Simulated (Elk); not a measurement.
# AlSn: 7 runs along one coordinate

System: AlSn (P-6m2, 2 atoms in the cell).
Method: Kohn-Sham DFT of a periodic cell, LDA, APW+lo converged, no spin polarisation (Elk 11.2.3 (patched build)).

The 7 runs differ only in the geometry, by an even scaling of the cell at fixed fractional positions. The structure derives from a Materials Project entry.

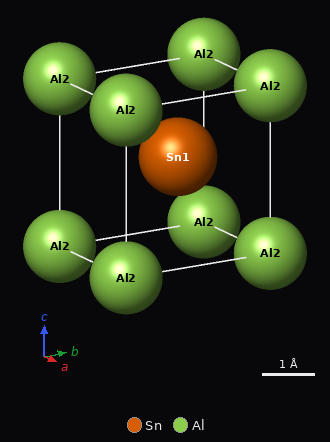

Figure 1. The structure of run 4 (spheres-only view of the cell of the calculation, seen slightly off an axis; atoms are numbered from 1 in the order of the input). An atom can appear more than once, as a periodic image.

## Input of run 4
```
tasks
  0

xctype
  3

rgkmax
  10.0

gmaxvr
  20.0

lmaxapw
  10

lmaxo
  10

nrmtscf
  1.5

nxlo
  2

lorbcnd
  .true.

nempty
  8

epspot
  1e-06

epsengy
  1e-05

maxscl
  120

stype
  3

swidth
  0.001837466

tforce
  .true.

sppath
  './'

avec
  7.93326985593 0.00000000000 0.00000000000
  -3.96663492787 6.87041323018 0.00000000000
  0.00000000000 0.00000000000 6.24903516604

atoms
  2
  'Sn.in'
  1
  0.3333333333 0.6666666667 0.5000000000   0.000 0.000 0.000
  'Al.in'
  1
  0.0000000000 0.0000000000 0.0000000000   0.000 0.000 0.000

ngridk
  7 7 8
```

Command:
```bash
OMP_NUM_THREADS=2 elk
```

Run 5 differs from it as follows:
```diff
-  7.93326985593 0.00000000000 0.00000000000
-  -3.96663492787 6.87041323018 0.00000000000
-  0.00000000000 0.00000000000 6.24903516604
+  7.98580959805 0.00000000000 0.00000000000
+  -3.99290479893 6.91591398155 0.00000000000
+  0.00000000000 0.00000000000 6.29042071090
```

## Results, with one run withheld

| run | volume per atom (Å³) | free energy per atom, from the lowest run given (meV) |
| --- | --- | --- |
| 1 | 23.722 | 0.00 |
| 2 | 24.227 | 1.30 |
| 3 | 24.731 | 6.17 |
| 4 | 25.236 | 14.22 |
| 5 | 25.741 | ? |
| 6 | 26.245 | 38.23 |
| 7 | 26.750 | 53.55 |

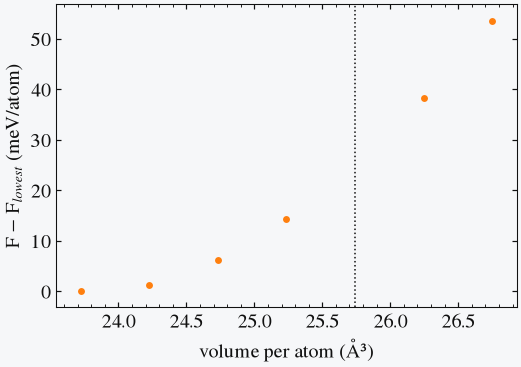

Figure 2. Free energy per atom of the runs given; the dotted line marks run 5.

Fit the runs given and predict run 5.

A cubic polynomial in V^(−2/3) (the Birch–Murnaghan form), fitted to the 6 runs given, misses them by at most 0.01 meV per atom. With x = V^(−2/3) − 0.11661 Å⁻², it reads F = 11.991 − 5632.9 x + 6.4351e+05 x² + 3.5429e+06 x³ (meV per atom). At run 5 it gives 25.03 meV per atom, and the run itself gives 25.02. The fit has its minimum at 23.806 Å³ per atom, where V d²F/dV² gives 60.1 GPa. Cell shape and fractional positions are held, so this is the stiffness under even scaling; the relaxed bulk modulus wasn't computed.

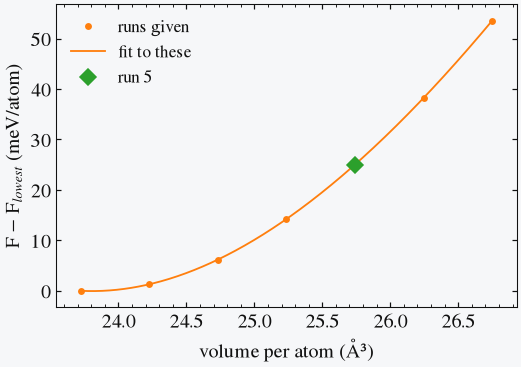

Figure 3. The fit and the withheld run.

## End of the output (run 5)
```
[...]

Charges :
 core                        :    34.00000000
 valence                     :    29.00000000
 interstitial                :    3.690230637
 muffin-tins (core leakage)
  species : 1 (Sn)
   atom 1                    :    48.18583564     (  0.6705203614E-04)
  species : 2 (Al)
   atom 1                    :    11.12393373     (  0.4895495837E-03)
 total in muffin-tins        :    59.30976936
 total calculated charge     :    62.99944232
 total charge                :    63.00000000
 error                       :   0.5576784526E-03

┌──────────────────────────────┐
│ Self-consistent loop stopped │
└──────────────────────────────┘

Warning : core states of species 2 leak from the muffin-tin :   0.4895495837E-03

Wrote STATE.OUT

Forces :
 species :    1 (Sn)
  atom :    1
   Hellmann-Feynman          :     0.00000000    0.00000000    0.00000000
   IBS                       :    -0.00000000   -0.00000000    0.00000000
   total force               :    -0.00000000   -0.00000000    0.00000000
   total magnitude           :     0.00000000
 species :    2 (Al)
  atom :    1
   Hellmann-Feynman          :     0.00000000    0.00000000    0.00000000
   IBS                       :    -0.00000000    0.00000000    0.00000000
   total force               :     0.00000000    0.00000000    0.00000000
   total magnitude           :     0.00000000
```

Warnings of the run: core states of species 2 leak from the muffin-tin.

Run times: 7 timed runs behind this (LDA equation of state; inputs of 2 atoms) needed 3.9 to 4.8 min of wall time each (median 4.4 min), on 2 threads of Arm Neoverse V1. The hosts were shared, so the times are rough.
